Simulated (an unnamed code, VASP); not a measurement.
# Cross-check of Li2GeTeO6 between VASP and the unnamed code

Wanted: the spread between two codes on one cell, functional and k mesh. The cell is taken from a series of runs on this material, whose earlier steps may have relaxed or scaled it; both programs get it as it stands.

Program: the unnamed code. Level of theory: plane waves, with VASP 6.6.1 beside it; G0W0 gap at PBEsol. Results are calculated unless marked as measured.

## Step 1: The starting structure

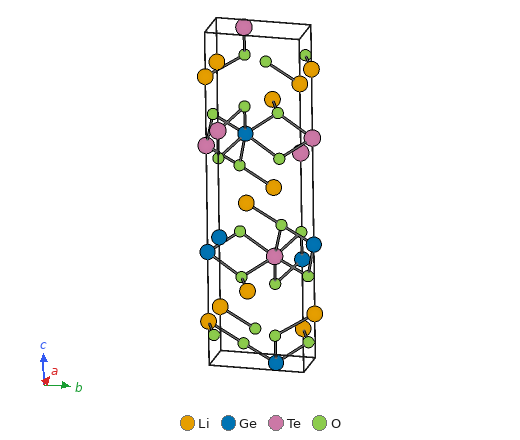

The starting structure, seen slightly off an axis (lithium orange, germanium blue, tellurium pink, oxygen green). This picture shows the conventional cell, with its axes. Bonds to atoms that aren't drawn are left out. Some periodic images of atoms are drawn too.

Coordinates:

```cif
data_structure
_symmetry_space_group_name_H-M 'R3:H'
_symmetry_Int_Tables_number 146
_cell_length_a 5.0804
_cell_length_b 5.0804
_cell_length_c 14.6324
_cell_angle_alpha 90.000
_cell_angle_beta 90.000
_cell_angle_gamma 120.000
_cell_volume 327.07
loop_
_atom_site_label
_atom_site_type_symbol
_atom_site_symmetry_multiplicity
_atom_site_Wyckoff_symbol
_atom_site_fract_x
_atom_site_fract_y
_atom_site_fract_z
_atom_site_occupancy
Li1 Li 3 a 0.66667 0.33333 0.20012 1
Li2 Li 3 a 0.00000 0.00000 0.13154 1
Ge1 Ge 3 a 0.33333 0.66667 0.00658 1
Te1 Te 3 a 0.33333 0.66667 0.32651 1
O1 O 9 b 0.02610 0.70764 0.25854 1
O2 O 9 b 0.63095 0.62376 0.07406 1
```

## Step 2: unnamed code: G0W0 gap, PBEsol

The unnamed code runs on its default PAW (the set named soft_2) files.

Quasiparticle shifts depend on high empty states and on the cores, so they are the hardest test of two PAW sets.

Input file input.yaml:

```yaml
crystal:
  lattice:
    - [2.540211158, 1.4665915959, 4.8774720419]
    - [-2.540211158, 1.4665915959, 4.8774720419]
    - [0.0, -2.9331831918, 4.8774720419]
  atoms:
    - { symbol: Li, position: [0.133213, 0.133213, 0.133213] }
    - { symbol: Li, position: [0.868459, 0.868459, 0.868459] }
    - { symbol: Ge, position: [0.660085, 0.660085, 0.660085] }
    - { symbol: Te, position: [0.340161, 0.340161, 0.340161] }
    - { symbol: O, position: [0.449099, 0.05992, 0.715354] }
    - { symbol: O, position: [0.05992, 0.715354, 0.449099] }
    - { symbol: O, position: [0.715354, 0.449099, 0.05992] }
    - { symbol: O, position: [0.549698, 0.933129, 0.294983] }
    - { symbol: O, position: [0.933129, 0.294983, 0.549698] }
    - { symbol: O, position: [0.294983, 0.549698, 0.933129] }
kpoints:
  mp_grid: { grid: [2, 2, 2] }
hamiltonian:
  xc: pbesol
scf:
  occupations: { method: fixed }
gw:
  n_empty_bands: 72
  ecut_chi: 114.29
  qp_bands: [v2, c2]
  qp_kpoints: [[0.5, 0.0, 0.0], [0.0, 0.0, 0.0]]
  screening: { model: contour_deformation }
```

Launch:

```console
> dft run input.yaml --threads 4 --pin off --max-ram 7372MiB --backend cpu --events-out ev --progress --plain --runs-dir out
```

Numbers of over 12 decimals in the logs are rounded to 6 here.

Log:

```text
Engine: dft, aarch64-unknown-linux-gnu
Pseudopotentials: kind: paw
Pseudopotential: Li, paw, valence charge 3, recommended cutoff 420 eV (normal), Li.paw
Pseudopotential: Ge, paw, valence charge 14, recommended cutoff 420 eV (normal), Ge.paw
Pseudopotential: Te, paw, valence charge 16, recommended cutoff 420 eV (normal), Te.paw
Pseudopotential: O, paw, valence charge 6, recommended cutoff 420 eV (normal), O.paw
Functional definition: PBEsol
  exchange = pbesol_x
  correlation = pbesol_c
Crystal: 10 atoms, lattice volume = 109.025 Å³
Basis set: ecut = 420 eV, 2135 PW (Γ)
Bands: 46, of which v1, the nominal top of the filled ones, is band 36 counted from 1 (35 counted from 0)
Symmetry: 3 space group operations
Space group: R3 (ITA 146), of the structure as read, at distance tolerance 4.8e-5 Å
k-points: 4 of 8
Non-local potential: Li, projectors of the file, l = 0: 3, l = 1: 2, l = 2: 1
Non-local potential: Ge, projectors of the file, l = 0: 2, l = 1: 2, l = 2: 3, l = 3: 1
Non-local potential: Te, projectors of the file, l = 0: 2, l = 1: 2, l = 2: 2, l = 3: 2
Non-local potential: O, projectors of the file, l = 0: 2, l = 1: 2, l = 2: 1
PAW form: soft (Blöchl's): semilocal exchange-correlation on the pseudo side does not see the compensation charge
PAW frozen core: Ge, regenerated for the run's functional, and the local potential with it (the file was generated under x = pbe(κ = 0.804, μ = 0.219515), c = pbe(β = 0.066725))
PAW frozen core: Te, regenerated for the run's functional, and the local potential with it (the file was generated under x = pbe(κ = 0.804, μ = 0.219515), c = pbe(β = 0.066725))
PAW frozen core: O, regenerated for the run's functional, and the local potential with it (the file was generated under x = pbe(κ = 0.804, μ = 0.219515), c = pbe(β = 0.066725))
PAW one-centre angular grid: Li, 110 points (default); XC on 64 Gauss nodes
PAW one-centre angular grid: Ge, 590 points (default); XC on 64 Gauss nodes
PAW one-centre angular grid: Te, 590 points (default); XC on 64 Gauss nodes
PAW one-centre angular grid: O, 110 points (default); XC on 64 Gauss nodes
Initial density: superposition of atomic densities (neutral atoms: chi_scale 0, normalization atom), corrected by the library's trained network
Initial wavefunctions: pseudopotential atomic-orbital guess
Functional: x = pbesol(κ = 0.804, μ = 0.123457), c = pbesol(β = 0.046)
SCF iter   1: F=—  HF=-14927.348975 eV  |F-HF|=—  |Δ(HF+E_count)|=         —  Δρ=1.37e-2  dr2=1.60e-1  ethr=1.77e-3  ⟨swp⟩=5.0  Hψ=685  notcnv=0  defer=32
preconditioner: auto → Resta (q_TF=auto, 2.546 Å⁻¹)  ε∞=3.3  [insulator: Δε(μ)=2.993 eV  Ē_g=17.992 eV  n_scr=26 (ndim 8)  ℏωp=27.1 eV  f_vac=0.051  ε∞_Penn≈3.3]
SCF iter   2: F=—  HF=-14927.300616 eV  |F-HF|=—  |Δ(HF+E_count)|=   4.84e-2  Δρ=1.96e-3  dr2=1.69e-3  ethr=2.23e-4  ⟨swp⟩=2.0  Hψ=273  notcnv=0  defer=32
SCF iter   3: F=—  HF=-14927.300408 eV  |F-HF|=—  |Δ(HF+E_count)|=   2.08e-4  Δρ=9.22e-4  dr2=4.96e-4  ethr=2.35e-6  ⟨swp⟩=2.0  Hψ=317  notcnv=0  defer=32
SCF iter   4: F=—  HF=-14927.300540 eV  |F-HF|=—  |Δ(HF+E_count)|=   1.32e-4  Δρ=3.70e-4  dr2=9.92e-5  ethr=6.89e-7  ⟨swp⟩=2.0  Hψ=213  notcnv=0  defer=31
SCF iter   5: F=—  HF=-14927.300547 eV  |F-HF|=—  |Δ(HF+E_count)|=   7.06e-6  Δρ=9.97e-5  dr2=1.01e-5  ethr=1.38e-7  ⟨swp⟩=2.8  Hψ=322  notcnv=0  defer=26
SCF iter   6: F=—  HF=-14927.300553 eV  |F-HF|=—  |Δ(HF+E_count)|=   6.21e-6  Δρ=4.13e-5  dr2=1.64e-6  ethr=1.41e-8  ⟨swp⟩=2.0  Hψ=229  notcnv=0  defer=27
SCF iter   7: F=—  HF=-14927.300554 eV  |F-HF|=—  |Δ(HF+E_count)|=   4.23e-7  Δρ=1.65e-5  dr2=2.50e-7  ethr=2.27e-9  ⟨swp⟩=2.0  Hψ=237  notcnv=0  defer=27
SCF iter   8: F=-14927.300554 eV  HF=-14927.300554 eV  |F-HF|=1.89e-8  |Δ(HF+E_count)|=   1.27e-7  Δρ=3.89e-6  dr2=1.52e-8  ethr=1.39e-10  ⟨swp⟩=12.5  Hψ=782  notcnv=0
SCF 1 converged in 8 iterations: F = -14927.300554 eV  dr2 = 1.52e-8
  greatest PAW one-centre occupation: 1.000 electrons in one spin orbital (limit 2), on the Li atom at site 0 (counted from 0), in its partial waves of l = 0
NSCF: frozen V_eff on 4 k-points
G₀W₀ screening: q 1/4
[... further progress lines ...]
NSCF: frozen V_eff on 1 k-points
NSCF: frozen V_eff on 1 k-points
[...]
SCF converged after 8 iterations
Free energy (F): -14927.300554 eV
Harris-Foulkes:  -14927.300554 eV  (|F-HF|=1.89e-8)
Internal energy: -14927.300554 eV  (E = F + TS)
E sigma→0 (E₀):  -14927.300554 eV
Fermi energy:    5.663794 eV
--- Per-component energies (eV) ---
  E_band       = -654.818479
  E_kinetic    = 1390.385717
  E_local      = -6726.367371  (includes V_loc(G=0)·N_el)
  E_nonlocal   = 343.841556
  E_hartree    = 3022.407348
  E_xc         = -656.406279
  E_vxc        = -757.830384  (∫ρ·V_xc dr)
  E_paw        = -7528.798157  (= ΣΔE_a)
  E_vpaw       = -949.681766  (= ΣTr[D̂ρ^β])
  E_aug_tail   = 0.015065  (compensation charges beyond the density's cutoff)
  E_ewald      = -4773.882911
  E_core_change = 1.504479  (= ΣΔE_core)
  E_smearing   = -0.000000  (= −TS)
  E_closure    = 0.000000  (closes the sum)
  Σ components = -14927.300554   (vs F -14927.300554, Δ=0.00e0)
--- Band table (eV) ---
  k-point 0: bands = [... 32 lower, 5.3321, 5.4282, 5.5576, 5.5576, 8.7302, 11.6879, 12.6992, 14.3908, ... 6 higher]
  k-point 1: bands = [... 32 lower, 5.1551, 5.4260, 5.5767, 5.6638, 9.9264, 11.6611, 13.6592, 13.7283, ... 6 higher]
  k-point 2: bands = [... 32 lower, 5.1215, 5.2514, 5.5268, 5.6515, 10.0360, 11.8315, 13.4586, 13.5550, ... 6 higher]
  k-point 3: bands = [... 32 lower, 5.2930, 5.2930, 5.5107, 5.5107, 9.4870, 11.6378, 12.5179, 14.7142, ... 6 higher]
--- G₀W₀: contour deformation, 6 samples at zero and on the imaginary axis and 1 off it, 8 q-points, 72 empty bands' worth ---
  eigenvalues of the whole cell's RPA ε∞ on this k-mesh (on a slab, of 1 + 4πα/V) = 3.0745, 4.1272, 4.1272; static W/v taken at q = 0 is 0.263478
  bands read: the sum over 108 bands ends inside a degenerate multiplet in 2 slots, whose members it reads at an even weight; the widest, k=0: bands 108 to 109 (counted from 1) at 1/2 each
    ik  band        ε_KS         Σx   Σc(E_QP)       V_xc       Z   E_QP_lin       E_QP  E_QP is
     0    35      5.5576   -26.4643     5.5332   -20.3811  0.7485     5.0021     5.0076  root
     0    36      5.5576   -26.4643     5.5332   -20.3811  0.7485     5.0021     5.0076  root
     0    37      8.7302   -14.7419    -2.8197   -19.2929  0.7996    10.5035    10.4615  root
     0    38     11.6879   -14.2762    -3.6658   -20.1345  0.7891    13.9792    13.8804  root
     1    35      5.5767   -26.3235     5.4850   -20.3071  0.7480     5.0402     5.0453  root
     1    36      5.6638   -26.4690     5.4572   -20.5045  0.7492     5.1520     5.1565  root
     1    37      9.9264   -16.2568    -3.0410   -21.3825  0.7858    12.0877    12.0111  root
     1    38     11.6611   -14.1702    -3.5476   -19.8593  0.7927    13.8905    13.8025  root
```

The job ended after 4.6 s (4 threads of Arm Neoverse V1, shared host; peak memory 0.48 GiB).

(Part 1 of 2 ends here.)

[Lines on the potential files, build, host, timing and source positions are cut from VASP's logs without a mark.]

[Logs are printed without paths, hosts, clocks, repeated set-up lines and the standing remarks that a program may print on its own settings, such as how far it seeks lower states.]

[Hosts, paths, dates, database ids (printed as entryN), source tags and the programs' standing remarks are cut or masked in the printed files.]
